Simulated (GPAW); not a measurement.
AlGaP2 (P-4m2), treated twice.

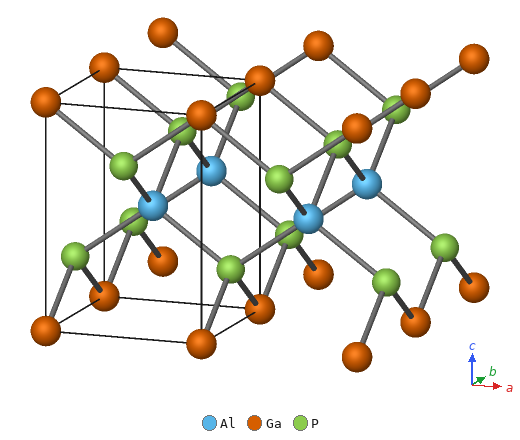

The structure (aluminium blue, gallium orange, phosphorus green). 2×2×1 cells are drawn. Some periodic images of atoms are drawn too.

It takes space group P-4m2 (No. 115, tetragonal). The conventional cell has a = 3.865 Å, b = 3.865 Å, c = 5.456 Å, α = 90.00°, β = 90.00°, γ = 90.00°. Nearest to Al lie 4 P at 2.36 Å. Ga has 4 P at 2.37 Å nearest. Nearest to P lie 2 Al at 2.36 Å and 2 Ga at 2.37 Å. Farther neighbours are not listed.

```xyz
4
Lattice="3.8655 0.0000 0.0000 0.0000 3.8655 0.0000 0.0000 0.0000 5.4556" Properties=species:S:1:pos:R:3 pbc="T T T"
Al    1.9327    1.9327    2.7278
Ga    0.0000    0.0000    0.0000
P     0.0000    1.9327    1.3660
P     1.9327    0.0000    4.0896
```

The cell and positions are those that the Materials Project relaxed with its own functionals (PBE, PBE+U or r2SCAN), kept fixed.

The first (GPAW, G0W0 on LDA, PAW, 4×4×2 mesh, 174 bands, screening to 96 eV, Godby-Needs plasmon pole) moved the gap on the mesh from 1.49 eV to 2.11 eV.

Q: What gap does the second give (GPAW, G0W0 on LDA, extrapolated in the cutoff, PAW, 4×4×2 mesh, screening to 160 eV, Godby-Needs plasmon pole)?

2.29 eV, that is +0.19 eV from the first. 

These stock PAW sets were not made for GW; the filled d or f shell of Ga lies in the frozen core, which bears on start and correction.

In the G0W0, extrapolated in the cutoff run levels were corrected at 2 k points alone, so a gap called «on the mesh» is the least over those, and an edge elsewhere would be missed.

Measured cost of this study's runs, whether or not they are used above (GPAW, LDA, AlGaP2, 4 atoms, cutoff 450 eV), all on 4 MPI ranks of Arm Neoverse V1, shared host:

| run | k-mesh | bands | screening cutoff | frequencies | wall time |
| --- | --- | --- | --- | --- | --- |
| SCF | 6×6×4 | – | – | – | 6 s |
| states at fixed density | 4×4×2 | 384 | – | – | 22 s |
| G0W0 | 4×4×2 | 174 | 96 eV | plasmon pole | 33 s |
| G0W0 | 4×4×2 | – | 160 eV | plasmon pole | 4.3 min |

Each time is that of one step. Some steps read the files of earlier runs, which need not all be listed here.

[Paths, hosts, dates, memory and timing lines, banners, echoed tables and standing remarks are left out of the program output.]

[Logs are printed without paths, hosts, clocks, repeated set-up lines and the standing remarks that a program may print on its own settings, such as how far it seeks lower states.]

[Runs of the session that timed out or met a known fault of the program may be left out.]

[Hosts, paths, dates, database ids (printed as entryN), source tags and the programs' standing remarks are cut or masked in the printed files.]
